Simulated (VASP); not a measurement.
# A VASP study of Mg3Sb2 (PBE): structure first, properties next, part 3 of 5

How well does PBE reproduce what experiment finds for Mg3Sb2? The cell is relaxed first, and properties follow on it. The start is a cell from a database of measured crystal structures.

VASP 6.6.1; PBE; plane waves and PAW (Mg, Sb).

Still holding for the runs below: The gap is under twice the smearing width, so the edge states are partly filled and the run can't tell a small gap from a semimetal.

So far, gap on the k-mesh (eV): step 2 (full relaxation (PBE)) 0.199; step 3 (second relaxation) 0.199; step 4 (density, ELF and potential (PBE)) 0.199; step 6 (density of states (PBE)) 0.189.

The database entry behind the starting cell differs from later determinations by our own check (about 0.5 % long), so it need not match the best structure at ambient conditions.

## 7. Vibrations at Γ (PBE)

Zone-centre modes test whether the atoms sit at a minimum within this cell. IBRION = 8 takes the force constants from linear response, which needs tightly converged orbitals.

File INCAR:

```
SYSTEM = Mg3Sb2
PREC = Accurate
ENCUT = 400
EDIFF = 1E-08
NELM = 100
ISMEAR = 1
SIGMA = 0.2
LREAL = .FALSE.
ALGO = Normal
GGA = PE
NBANDS = 14
LORBIT = 11
LWAVE = .FALSE.
LCHARG = .FALSE.
KPAR = 4
IBRION = 8
ISIF = 2
```

File POSCAR:

```
Mg3Sb2
1.0
    4.5956813951      0.0000000000      0.0000000000
   -2.2978406976      3.9799768358      0.0000000000
    0.0000000000      0.0000000000      7.2745465462
Mg Sb
3 2
Direct
    0.3333333333      0.6666666667      0.6322484047
    0.6666666667      0.3333333333      0.3677515953
    0.0000000000      0.0000000000      0.0000000000
    0.3333333333      0.6666666667      0.2255590137
    0.6666666667      0.3333333333      0.7744409863
```

File KPOINTS:

```
Automatic mesh
0
Gamma
8 8 4
0 0 0
```

PAW data sets: Mg and Sb (PBE family, release 64).

The run is started by

```bash
$ mpirun -np 4 vasp_std
```

The program printed:

```text
[... set-up lines as in an earlier step ...]
 entering main loop
       N       E                     dE             d eps       ncg     rms          rms(c)
DAV:   1     0.363335624362E+02    0.36334E+02   -0.43814E+03   980   0.692E+02
DAV:   2    -0.122661295259E+02   -0.48600E+02   -0.44262E+02  1240   0.110E+02
DAV:   3    -0.151984367596E+02   -0.29323E+01   -0.29035E+01  1316   0.288E+01
DAV:   4    -0.152370257077E+02   -0.38589E-01   -0.38581E-01  1142   0.394E+00
DAV:   5    -0.152377009993E+02   -0.67529E-03   -0.67528E-03  1326   0.592E-01    0.436E+00
DAV:   6    -0.147467800721E+02    0.49092E+00   -0.59283E-01  1130   0.328E+00    0.263E+00
DAV:   7    -0.146463624012E+02    0.10042E+00   -0.41555E-01  1232   0.283E+00    0.103E+00
DAV:   8    -0.146455438942E+02    0.81851E-03   -0.21584E-02  1064   0.826E-01    0.566E-02
DAV:   9    -0.146454899709E+02    0.53923E-04   -0.57571E-04  1250   0.167E-01    0.408E-02
DAV:  10    -0.146455441920E+02   -0.54221E-04   -0.80817E-05  1154   0.535E-02    0.128E-02
DAV:  11    -0.146455614519E+02   -0.17260E-04   -0.24478E-05  1052   0.266E-02    0.657E-03
DAV:  12    -0.146455622405E+02   -0.78859E-06   -0.44454E-06  1238   0.102E-02    0.219E-03
DAV:  13    -0.146455623301E+02   -0.89579E-07   -0.83658E-07  1064   0.480E-03    0.580E-04
DAV:  14    -0.146455623466E+02   -0.16538E-07   -0.23118E-08  1302   0.807E-04    0.156E-04
DAV:  15    -0.146455623676E+02   -0.20935E-07   -0.48083E-09   790   0.377E-04    0.551E-05
DAV:  16    -0.146455623722E+02   -0.46305E-08   -0.24726E-10   604   0.101E-04
   1 F= -.14645562E+02 E0= -.14646214E+02  d E =0.195445E-02
 Linear response reoptimize wavefunctions to high precision
DAV:   1    -0.146455623710E+02    0.12361E-08   -0.27065E-11   682   0.382E-05
DAV:   2    -0.146455623709E+02    0.14097E-10   -0.31373E-12   568   0.143E-05
 Linear response DOF=           6
 Linear response progress:
  Degree of freedom:   1/  6
       N       E                     dE             d eps       ncg     rms          rms(c)
RMM:   1    -0.268307546045E-02   -0.26831E-02   -0.12531E-03  8038   0.325E-01
RMM:   2    -0.224862046109E-02    0.43445E-03   -0.20008E-04  5851   0.764E-02    0.262E-02
RMM:   3    -0.222726505729E-02    0.21355E-04   -0.14528E-05  6204   0.210E-02    0.156E-02
RMM:   4    -0.221371518450E-02    0.13550E-04   -0.13972E-05  5845   0.193E-02    0.319E-03
RMM:   5    -0.220547574238E-02    0.82394E-05   -0.74248E-07  6246   0.566E-03    0.619E-04
RMM:   6    -0.220362030711E-02    0.18554E-05   -0.20362E-09  6508   0.108E-03    0.322E-04
RMM:   7    -0.220316377150E-02    0.45654E-06    0.27683E-08  6343   0.532E-04    0.424E-05
RMM:   8    -0.220315285418E-02    0.10917E-07    0.13827E-08  6728   0.815E-05    0.241E-05
RMM:   9    -0.220317981403E-02   -0.26960E-07    0.10321E-10  6293   0.591E-05    0.358E-06
RMM:  10    -0.220316996698E-02    0.98471E-08    0.91879E-10  6882   0.858E-06    0.144E-06
 first order change of Fermi-energy   0.27054E-05
 force on displaced ion       1 direction 1 :  -3.983   0.000  -0.000
 Linear response progress:
  Degree of freedom:   2/  6
       N       E                     dE             d eps       ncg     rms          rms(c)
RMM:   1    -0.399824313870E-02   -0.39982E-02   -0.47751E-04  2375   0.349E-01
RMM:   2    -0.302743720617E-02    0.97081E-03   -0.35323E-04  1547   0.954E-02    0.304E-02
RMM:   3    -0.297964206623E-02    0.47795E-04   -0.31301E-05  1635   0.252E-02    0.176E-02
RMM:   4    -0.294339007906E-02    0.36252E-04   -0.29350E-05  1616   0.216E-02    0.541E-03
RMM:   5    -0.293480630860E-02    0.85838E-05   -0.40226E-06  1653   0.874E-03    0.124E-03
RMM:   6    -0.293376419693E-02    0.10421E-05   -0.16045E-07  1642   0.166E-03    0.532E-04
RMM:   7    -0.293337701601E-02    0.38718E-06   -0.36566E-08  1659   0.816E-04    0.149E-04
RMM:   8    -0.293349917711E-02   -0.12216E-06    0.82928E-09  1676   0.236E-04    0.349E-05
RMM:   9    -0.293353297663E-02   -0.33800E-07    0.44269E-09  1718   0.595E-05    0.175E-05
RMM:  10    -0.293356097466E-02   -0.27998E-07    0.16779E-09  1638   0.437E-05    0.497E-06
RMM:  11    -0.293355823263E-02    0.27420E-08    0.56783E-10  1758   0.113E-05    0.157E-06
 first order change of Fermi-energy   0.89878E-02
 force on displaced ion       1 direction 3 :  -0.000   0.000  -3.793
 Linear response progress:
  Degree of freedom:   3/  6
       N       E                     dE             d eps       ncg     rms          rms(c)
RMM:   1    -0.249432338240E-02   -0.24943E-02   -0.21440E-03  4652   0.291E-01
RMM:   2    -0.202546344118E-02    0.46886E-03   -0.18821E-04  3425   0.714E-02    0.242E-02
RMM:   3    -0.200705415378E-02    0.18409E-04   -0.10433E-05  3573   0.184E-02    0.144E-02
RMM:   4    -0.199285643266E-02    0.14198E-04   -0.10613E-05  3457   0.173E-02    0.254E-03
RMM:   5    -0.198496443843E-02    0.78920E-05   -0.36650E-07  3671   0.398E-03    0.697E-04
RMM:   6    -0.198159660938E-02    0.33678E-05   -0.52631E-08  3715   0.120E-03    0.265E-04
RMM:   7    -0.198138039522E-02    0.21621E-06   -0.37240E-09  3793   0.356E-04    0.468E-05
RMM:   8    -0.198130937996E-02    0.71015E-07   -0.86337E-10  3895   0.684E-05    0.209E-05
RMM:   9    -0.198139809475E-02   -0.88715E-07   -0.11586E-09  3831   0.278E-05    0.234E-06
RMM:  10    -0.198139279625E-02    0.52985E-08   -0.44018E-10  3955   0.610E-06    0.892E-07
 first order change of Fermi-energy  -0.16499E-04
 force on displaced ion       3 direction 1 :  -1.177   0.000   0.000
 Linear response progress:
  Degree of freedom:   4/  6
       N       E                     dE             d eps       ncg     rms          rms(c)
RMM:   1    -0.355370844671E-02   -0.35537E-02    0.10219E-03  2452   0.321E-01
RMM:   2    -0.267364209224E-02    0.88007E-03   -0.35273E-04  1573   0.912E-02    0.331E-02
RMM:   3    -0.255379905718E-02    0.11984E-03   -0.85493E-05  1617   0.317E-02    0.183E-02
RMM:   4    -0.246770502253E-02    0.86094E-04   -0.87780E-05  1696   0.296E-02    0.658E-03
RMM:   5    -0.244396079508E-02    0.23744E-04   -0.71441E-06  1646   0.115E-02    0.165E-03
RMM:   6    -0.244029565854E-02    0.36651E-05   -0.32675E-07  1647   0.240E-03    0.801E-04
RMM:   7    -0.243954208199E-02    0.75358E-06   -0.20594E-08  1648   0.100E-03    0.217E-04
RMM:   8    -0.243986131754E-02   -0.31924E-06    0.88045E-09  1654   0.300E-04    0.476E-05
RMM:   9    -0.243996306293E-02   -0.10175E-06    0.66822E-09  1685   0.119E-04    0.264E-05
RMM:  10    -0.243996464809E-02   -0.15852E-08    0.12924E-08  1714   0.320E-05    0.734E-06
 first order change of Fermi-energy   0.17444E-04
 force on displaced ion       3 direction 3 :   0.000   0.000  -2.682
 Linear response progress:
  Degree of freedom:   5/  6
       N       E                     dE             d eps       ncg     rms          rms(c)
RMM:   1    -0.281941189619E-01   -0.28194E-01    0.62057E-02  7580   0.115E+00
RMM:   2    -0.284214545722E-01   -0.22734E-03   -0.96200E-04  5923   0.172E-01    0.569E-02
RMM:   3    -0.285932610097E-01   -0.17181E-03   -0.10621E-04  6263   0.459E-02    0.332E-02
RMM:   4    -0.289626537910E-01   -0.36939E-03   -0.96630E-05  5961   0.408E-02    0.609E-03
RMM:   5    -0.289899396064E-01   -0.27286E-04   -0.26956E-06  6406   0.936E-03    0.131E-03
RMM:   6    -0.289865082223E-01    0.34314E-05   -0.30545E-08  6619   0.141E-03    0.844E-04
RMM:   7    -0.289857725923E-01    0.73563E-06    0.12105E-09  6382   0.853E-04    0.935E-05
RMM:   8    -0.289852543604E-01    0.51823E-06    0.39151E-08  6792   0.104E-04    0.421E-05
RMM:   9    -0.289849647241E-01    0.28964E-06    0.26281E-08  6371   0.810E-05    0.101E-05
RMM:  10    -0.289850564016E-01   -0.91677E-07    0.17399E-08  6886   0.118E-05    0.406E-06
RMM:  11    -0.289850807862E-01   -0.24385E-07    0.60844E-09  6482   0.750E-06    0.631E-07
RMM:  12    -0.289850864308E-01   -0.56445E-08    0.56119E-09  5257   0.280E-06    0.394E-07
 first order change of Fermi-energy  -0.67367E-05
 force on displaced ion       4 direction 1 :  -3.951  -0.000  -0.000
 Linear response progress:
  Degree of freedom:   6/  6
       N       E                     dE             d eps       ncg     rms          rms(c)
RMM:   1    -0.356143612267E-01   -0.35614E-01    0.66902E-02  1909   0.117E+00
RMM:   2    -0.351060914847E-01    0.50827E-03   -0.10572E-03  1555   0.175E-01    0.487E-02
RMM:   3    -0.351641839487E-01   -0.58092E-04   -0.19923E-04  1600   0.516E-02    0.258E-02
RMM:   4    -0.352984505283E-01   -0.13427E-03   -0.51385E-05  1634   0.264E-02    0.997E-03
RMM:   5    -0.353633407676E-01   -0.64890E-04   -0.48466E-06  1650   0.110E-02    0.199E-03
RMM:   6    -0.353669648108E-01   -0.36240E-05   -0.13356E-07  1691   0.209E-03    0.799E-04
RMM:   7    -0.353665519441E-01    0.41287E-06   -0.16919E-08  1674   0.685E-04    0.187E-04
RMM:   8    -0.353664197650E-01    0.13218E-06   -0.33495E-09  1717   0.195E-04    0.596E-05
RMM:   9    -0.353666491777E-01   -0.22941E-06   -0.99110E-10  1689   0.114E-04    0.231E-05
RMM:  10    -0.353666461732E-01    0.30045E-08    0.22241E-10  1714   0.402E-05    0.506E-06
 first order change of Fermi-energy   0.24541E+00
 force on displaced ion       4 direction 3 :   0.000  -0.000  -4.278
 Linear response finished
```

It took 2.9 min on 4 MPI ranks of Intel Xeon Platinum 8488C (Sapphire Rapids), shared host; peak memory 2 GiB; 11 min of CPU time.

From OUTCAR (step 7):

```text
   k-points           NKPTS =     35   k-points in BZ     NKDIM =     35   number of bands    NBANDS=     14

   NELECT =      16.0000    total number of electrons

  Total        0.0292300      0.0292300     -0.0112780     -0.0000000      0.0000000     -0.0000000
  in kB        0.3519684      0.3519684     -0.1358023     -0.0000000      0.0000000     -0.0000000
  external PRESSURE =       0.1893782 kB  Pullay stress =       0.0000000 kB

 POSITION                                       TOTAL-FORCE (eV/Angst)
 -----------------------------------------------------------------------------------
     -0.00000      2.65332      4.59932         0.000000     -0.000000     -0.006675
      2.29784      1.32666      2.67523        -0.000000      0.000000      0.006675
      0.00000      0.00000      0.00000         0.000000      0.000000      0.000000
     -0.00000      2.65332      1.64084         0.000000      0.000000     -0.006989
      2.29784      1.32666      5.63371         0.000000      0.000000      0.006989
 -----------------------------------------------------------------------------------
    total drift:                               -0.000000      0.000000     -0.000000

 Eigenvectors and eigenvalues of the dynamical matrix
 ----------------------------------------------------

   1 f  =    7.212206 THz    45.315629 2PiTHz  240.573308 cm-1    29.827275 meV
             X         Y         Z           dx          dy          dz
     -0.000000  2.653318  4.599320     0.000000   -0.000000    0.569256
      2.297841  1.326659  2.675226    -0.000000    0.000000    0.569256
      0.000000  0.000000  0.000000     0.000000   -0.000000   -0.564835
     -0.000000  2.653318  1.640840     0.000000   -0.000000   -0.128173
      2.297841  1.326659  5.633707    -0.000000    0.000000   -0.128173

   2 f  =    6.989142 THz    43.914076 2PiTHz  233.132692 cm-1    28.904757 meV
             X         Y         Z           dx          dy          dz
     -0.000000  2.653318  4.599320     0.633315   -0.241237   -0.000000
      2.297841  1.326659  2.675226    -0.633315    0.241237   -0.000000
      0.000000  0.000000  0.000000    -0.000000   -0.000000    0.000000
     -0.000000  2.653318  1.640840     0.188567   -0.071827   -0.000000
      2.297841  1.326659  5.633707    -0.188567    0.071827   -0.000000

   3 f  =    6.989142 THz    43.914076 2PiTHz  233.132692 cm-1    28.904757 meV
             X         Y         Z           dx          dy          dz
     -0.000000  2.653318  4.599320    -0.241237   -0.633315   -0.000000
      2.297841  1.326659  2.675226     0.241237    0.633315   -0.000000
      0.000000  0.000000  0.000000     0.000000   -0.000000    0.000000
     -0.000000  2.653318  1.640840    -0.071827   -0.188567    0.000000
      2.297841  1.326659  5.633707     0.071827    0.188567    0.000000

   4 f  =    6.433444 THz    40.422521 2PiTHz  214.596594 cm-1    26.606575 meV
             X         Y         Z           dx          dy          dz
     -0.000000  2.653318  4.599320    -0.605508    0.230641    0.000000
      2.297841  1.326659  2.675226    -0.605508    0.230641   -0.000000
      0.000000  0.000000  0.000000     0.031329   -0.011933   -0.000000
     -0.000000  2.653318  1.640840     0.263660   -0.100429   -0.000000
      2.297841  1.326659  5.633707     0.263660   -0.100429    0.000000

   5 f  =    6.433444 THz    40.422521 2PiTHz  214.596594 cm-1    26.606575 meV
             X         Y         Z           dx          dy          dz
     -0.000000  2.653318  4.599320     0.230641    0.605508    0.000000
      2.297841  1.326659  2.675226     0.230641    0.605508   -0.000000
      0.000000  0.000000  0.000000    -0.011933   -0.031329   -0.000000
     -0.000000  2.653318  1.640840    -0.100429   -0.263660   -0.000000
      2.297841  1.326659  5.633707    -0.100429   -0.263660    0.000000

   6 f  =    6.294889 THz    39.551957 2PiTHz  209.974911 cm-1    26.033559 meV
             X         Y         Z           dx          dy          dz
[...]
X         Y         Z           dx          dy          dz
     -0.000000  2.653318  4.599320    -0.053723    0.020464   -0.000000
      2.297841  1.326659  2.675226    -0.053723    0.020464    0.000000
      0.000000  0.000000  0.000000     0.897262   -0.341784   -0.000000
     -0.000000  2.653318  1.640840    -0.176686    0.067303   -0.000000
      2.297841  1.326659  5.633707    -0.176686    0.067303    0.000000

   9 f  =    3.576465 THz    22.471589 2PiTHz  119.298015 cm-1    14.791062 meV
             X         Y         Z           dx          dy          dz
     -0.000000  2.653318  4.599320     0.020464    0.053723    0.000000
      2.297841  1.326659  2.675226     0.020464    0.053723    0.000000
      0.000000  0.000000  0.000000    -0.341784   -0.897262    0.000000
     -0.000000  2.653318  1.640840     0.067303    0.176686    0.000000
      2.297841  1.326659  5.633707     0.067303    0.176686   -0.000000

  10 f  =    3.407289 THz    21.408627 2PiTHz  113.654922 cm-1    14.091408 meV
             X         Y         Z           dx          dy          dz
     -0.000000  2.653318  4.599320     0.000000    0.000000    0.090567
      2.297841  1.326659  2.675226    -0.000000    0.000000   -0.090567
      0.000000  0.000000  0.000000     0.000000    0.000000   -0.000000
     -0.000000  2.653318  1.640840    -0.000000    0.000000    0.701283
      2.297841  1.326659  5.633707     0.000000   -0.000000   -0.701283

  11 f  =    2.183691 THz    13.720533 2PiTHz   72.840081 cm-1     9.031015 meV
             X         Y         Z           dx          dy          dz
     -0.000000  2.653318  4.599320     0.188563   -0.071837    0.000000
      2.297841  1.326659  2.675226    -0.188563    0.071837    0.000000
      0.000000  0.000000  0.000000     0.000000    0.000000    0.000000
     -0.000000  2.653318  1.640840    -0.633303    0.241269   -0.000000
      2.297841  1.326659  5.633707     0.633303   -0.241269    0.000000

  12 f  =    2.183691 THz    13.720533 2PiTHz   72.840081 cm-1     9.031015 meV
             X         Y         Z           dx          dy          dz
     -0.000000  2.653318  4.599320    -0.071837   -0.188563   -0.000000
      2.297841  1.326659  2.675226     0.071837    0.188563   -0.000000
      0.000000  0.000000  0.000000     0.000000    0.000000   -0.000000
     -0.000000  2.653318  1.640840     0.241269    0.633303   -0.000000
      2.297841  1.326659  5.633707    -0.241269   -0.633303   -0.000000

  13 f/i=    0.001351 THz     0.008490 2PiTHz    0.045072 cm-1     0.005588 meV
             X         Y         Z           dx          dy          dz
     -0.000000  2.653318  4.599320    -0.000000   -0.000000   -0.277264
      2.297841  1.326659  2.675226    -0.000000   -0.000000   -0.277264
      0.000000  0.000000  0.000000    -0.000000   -0.000000   -0.277396
     -0.000000  2.653318  1.640840    -0.000000   -0.000000   -0.620202
      2.297841  1.326659  5.633707    -0.000000   -0.000000   -0.620202

  14 f/i=    0.001521 THz     0.009558 2PiTHz    0.050741 cm-1     0.006291 meV
             X         Y         Z           dx          dy          dz
     -0.000000  2.653318  4.599320    -0.276676   -0.017610    0.000000
      2.297841  1.326659  2.675226    -0.276676   -0.017610    0.000000
      0.000000  0.000000  0.000000    -0.276895   -0.017624    0.000000
     -0.000000  2.653318  1.640840    -0.618949   -0.039395    0.000000
      2.297841  1.326659  5.633707    -0.618949   -0.039395    0.000000

  15 f/i=    0.001521 THz     0.009558 2PiTHz    0.050741 cm-1     0.006291 meV
             X         Y         Z           dx          dy          dz
     -0.000000  2.653318  4.599320    -0.017610    0.276676   -0.000000
      2.297841  1.326659  2.675226    -0.017610    0.276676   -0.000000
      0.000000  0.000000  0.000000    -0.017624    0.276895   -0.000000
     -0.000000  2.653318  1.640840    -0.039395    0.618949   -0.000000
      2.297841  1.326659  5.633707    -0.039395    0.618949   -0.000000

 ELASTIC MODULI CONTR FROM IONIC RELAXATION (kBar)
 Direction    XX          YY          ZZ          XY          YZ          ZX
 --------------------------------------------------------------------------------
 XX        -149.5063     94.1893     -0.0587      0.0000     85.1651     -0.0000
 YY          94.1893   -149.5063     -0.0587      0.0000    -85.1651      0.0000
 ZZ          -0.0587     -0.0587    -88.8292      0.0000      0.0000     -0.0000
 XY           0.0000      0.0000      0.0000   -121.8478      0.0000     83.7013
 YZ          85.1651    -85.1651      0.0000      0.0000    -90.6281      0.0000
 ZX          -0.0000      0.0000     -0.0000     83.7013      0.0000    -81.2812
 --------------------------------------------------------------------------------

[... 6 parts as in an earlier step ...]

[... 4 further parts left out ...]
```

Energies printed during the response cycles are not total energies of the cell.

Numbers from this step:

```yaml
bands: 14
irreducible_k_points: 35
pressure_of_the_cell: 0.01894 GPa
largest_force_of_the_cell: 0.006989 eV/Å
fermi_energy: 4.443 eV
conduction_bottom_at_k: 0, 0.375, 0.25
gap_on_the_k_mesh: 0.2229 eV
least_direct_gap_on_the_k_mesh: 1.010 eV
```

Transverse limit, no LO-TO splitting. The modes at Γ (shares of kinetic energy by element, %):

| mode | frequency (cm⁻¹) | symmetry | Mg % | Sb % |
| --- | --- | --- | --- | --- |
| 1 | -0.1 | acoustic | 23 | 77 |
| 2 | -0.1 | acoustic | 23 | 77 |
| 3 | 0.0 | acoustic | 23 | 77 |
| 4 | 72.8 | Eg | 8 | 92 |
| 5 | 72.8 | Eg | 8 | 92 |
| 6 | 113.7 | A1g | 2 | 98 |
| 7 | 119.3 | Eu | 93 | 7 |
| 8 | 119.3 | Eu | 93 | 7 |
| 9 | 138.3 | A2u | 80 | 20 |
| 10 | 210.0 | A1g | 98 | 2 |
| 11 | 214.6 | Eu | 84 | 16 |
| 12 | 214.6 | Eu | 84 | 16 |
| 13 | 233.1 | Eg | 92 | 8 |
| 14 | 233.1 | Eg | 92 | 8 |
| 15 | 240.6 | A2u | 97 | 3 |

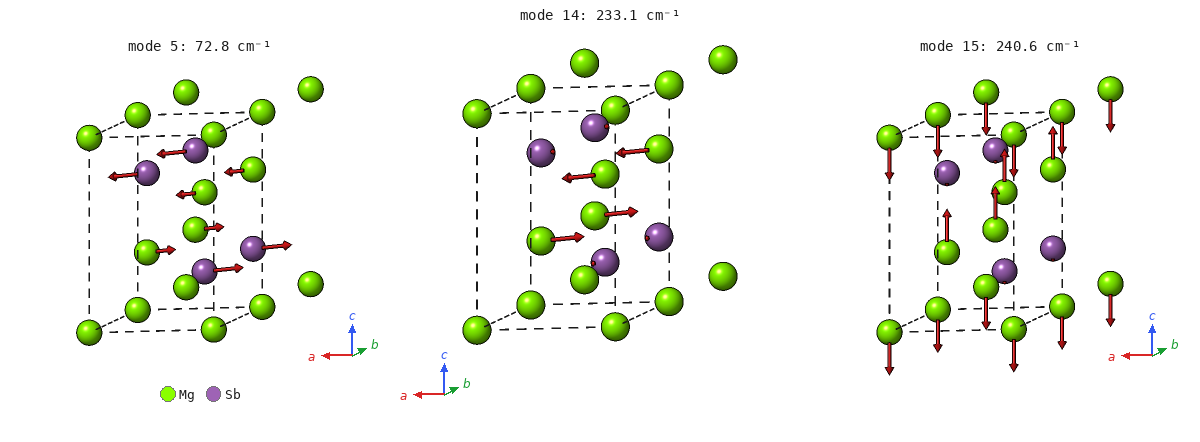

Displacement patterns of modes 5, 14 and 15 at Γ; arrows are exaggerated. 1×2×1 cells are drawn. Some periodic images of atoms are drawn too.

The three acoustic modes lie within 0.1 cm⁻¹ of zero, and all others are real. By the characters of their eigenvectors the optical modes sort into (cm⁻¹) Raman active: Eg 73, A1g 114, A1g 210, Eg 233; infrared active: Eu 119, A2u 138, Eu 215, A2u 241. With a centre of inversion no mode is active in both.

(Part 3 of 5 ends here.)

[Lines on the potential files, build, host, timing and source positions are cut from VASP's logs without a mark.]

[Logs are printed without paths, hosts, clocks, repeated set-up lines and the standing remarks that a program may print on its own settings, such as how far it seeks lower states.]

[Hosts, paths, dates, database ids (printed as entryN), source tags and the programs' standing remarks are cut or masked in the printed files.]

[A measured line is paired with the nearest computed mode of its activity, which favours agreement.]

[In band tables of VASP the shares of atoms and orbitals are scaled to a sum of 1 inside the atoms' spheres.]
